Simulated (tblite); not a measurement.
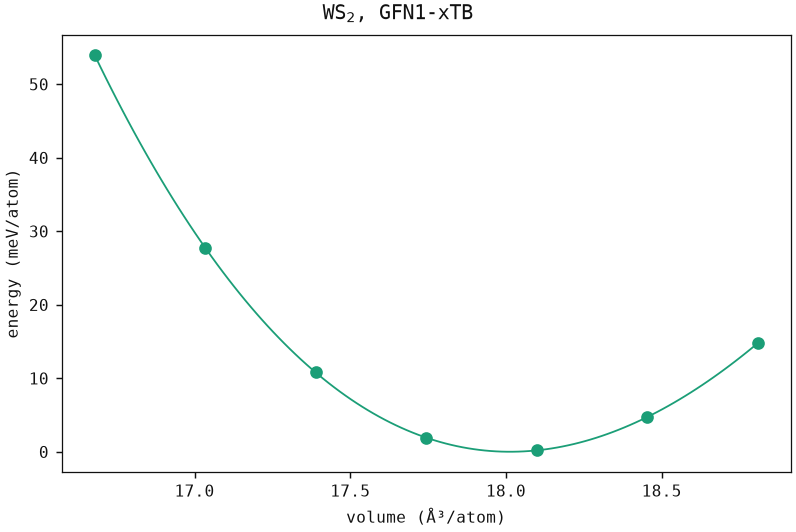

The picture above shows the energy against volume for WS₂, space group R3m (No. 160).

Starting cell:
```
CELL_PARAMETERS angstrom
1.57900 0.91164 6.16333
-1.57900 0.91164 6.16333
0.00000 -1.82327 6.16333
ATOMIC_POSITIONS crystal
W 0.00000 0.00000 0.00000
S 0.58100 0.58100 0.58100
S 0.75030 0.75030 0.75030
```

Calculation (tblite 0.8.0): tight-binding or semiempirical theory, no spin polarisation; energies at scaled volumes of the given cell, shape and fractions fixed, counted from the fit's minimum, third-order Birch-Murnaghan fit. Level: GFN1-xTB.

```
         setting                                   value
          k mesh                                   1×1×1
     occupations                             Fermi–Dirac
  smearing width                                 0.05 eV
      potentials  the method's own minimal valence basis
program settings                         supercell 3,3,3
```

### How stiff is the solid, and where is its volume at rest?

A third-order Birch–Murnaghan fit gives V0 = 18.01 Å³/atom, B0 = 148 GPa and B′ = 5.5.

Caveats: gamma point supercell; shape and atomic fractions are frozen while scaling, which makes layered, chain and framework solids too stiff.

Cost: 8 timed runs behind this took 6.3 to 47 s of wall time each (median 6.8 s), on one thread of Arm Neoverse V2. The hosts were shared, so the times are rough.
